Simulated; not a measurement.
# Density of states of TiC by PBE, PBEsol and r²SCAN

TiC, cubic, space group Fm3̄m (No. 225), with a = 4.319 Å. The same cell was run with PBE, PBEsol and r²SCAN. Each set counts from its own Fermi level. Curves are smoothed (Gaussian, σ = 0.1 eV).

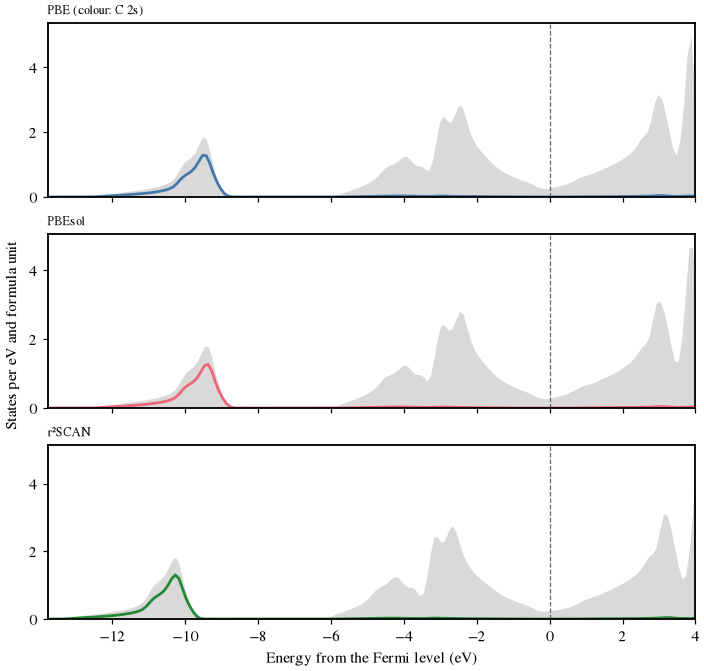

Means are taken over the group of filled bands that holds most of a shell.

| level | states at the Fermi level (per eV and formula unit) | mean energy of filled C 2s (eV) | mean energy of filled C 2p (eV) | mean energy of filled Ti 3d (eV) |
| --- | --- | --- | --- | --- |
| PBE | 0.28 | −9.85 | −2.81 | −2.59 |
| PBEsol | 0.28 | −9.78 | −2.82 | −2.60 |
| r²SCAN | 0.25 | −10.64 | −3.00 | −2.76 |

Counted from the Fermi level, the filled C 2s states lie at −9.78 eV on average with PBEsol and at −10.64 eV with r²SCAN.

Unless a measurement is named, the values are calculated.

Measured cost of the runs behind these results (SCF and DOS, TiC, 2 atoms, k-mesh 18×18×18, dense mesh 28×28×28), all on 4 threads of Arm Neoverse V2, shared host:

| level | cutoff | wall time |
| --- | --- | --- |
| PBE | 420 eV | 2.1 s |
| PBEsol | 420 eV | 2.2 s |
| r2SCAN | 500 eV | 3.7 s |
